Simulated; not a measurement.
# Quasi-harmonic free energies of KI

KI (space group Fm3̄m, No. 225). Phonons at six volumes (PBE+D3(BJ), Quantum ESPRESSO) give the vibrational free energy that is added to the static energy. Triangles mark the minima; the curves are shifted so that they don't overlap.

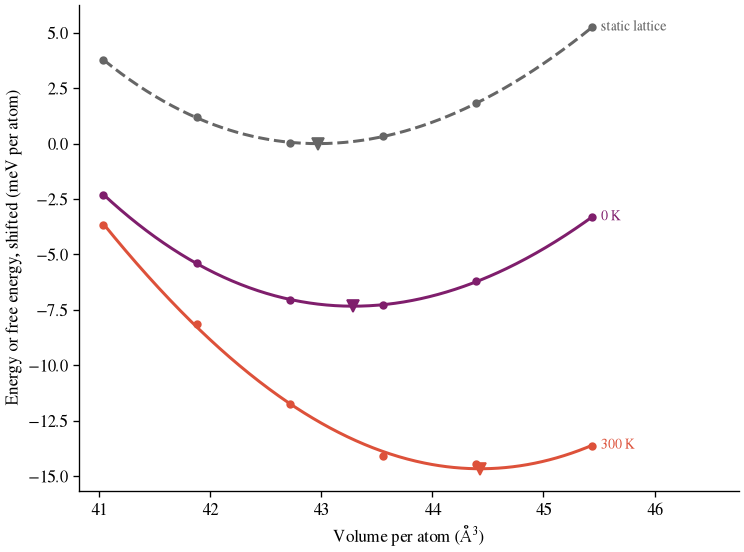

Zero-point vibrations alone move the best volume from 42.97 to 43.29 Å³ per atom, by 0.74 %. At 300 K the minimum lies at 44.43 Å³, 2.6 % above that at 0 K. Where phonons soften on expansion, a larger volume gains entropy, and with temperature that outweighs the elastic cost.

Unless a measurement is named, the values are calculated.

Wall times in the study that this comes from, which may hold more runs than are used here (PBE+D3(BJ), KI, cutoff 40 Ry), on shared hosts:

| program | run | atoms | k-mesh | supercell | hardware | runs | wall time |
| --- | --- | --- | --- | --- | --- | --- | --- |
| Quantum ESPRESSO's pw.x | SCF | 2 | 4×4×4 | – | 4 MPI ranks of Intel Xeon Platinum 8259CL at 2.50GHz (Skylake/Cascade Lake) | 1 | 5.9 s |
| Quantum ESPRESSO's pw.x | cell relaxation | 2 | 6×6×6 | – | 4 MPI ranks of Intel Xeon Platinum 8259CL at 2.50GHz (Skylake/Cascade Lake) | 1 | 49 s |
| Quantum ESPRESSO's pw.x | SCF | 2 | 8×8×8 | – | 4 MPI ranks of Intel Xeon Platinum 8259CL at 2.50GHz (Skylake/Cascade Lake) | 6 | 14 to 17 s each |
| Quantum ESPRESSO's d3hess.x | Hessian of the dispersion term | 2 | 8×8×8 | – | 1 thread of Intel Xeon Platinum 8259CL at 2.50GHz (Skylake/Cascade Lake) | 6 | 2.3 to 2.6 s each |
| Quantum ESPRESSO's ph.x | phonons by linear response | 2 | 8×8×8 | – | 4 MPI ranks of Intel Xeon Platinum 8259CL at 2.50GHz (Skylake/Cascade Lake) | 6 | 2.5 to 3 min each |
| Quantum ESPRESSO's pw.x | SCF | 16 in the unit cell | 2×2×2 | 2×2×2 | 2 MPI ranks of Intel Xeon Platinum 8259CL at 2.50GHz (Skylake/Cascade Lake) | 7 | 5.4 to 7.8 min each |

Each time is that of one step. Some steps read the files of earlier runs, which need not all be listed here.

[This study's Quantum ESPRESSO runs used version 7.5.]
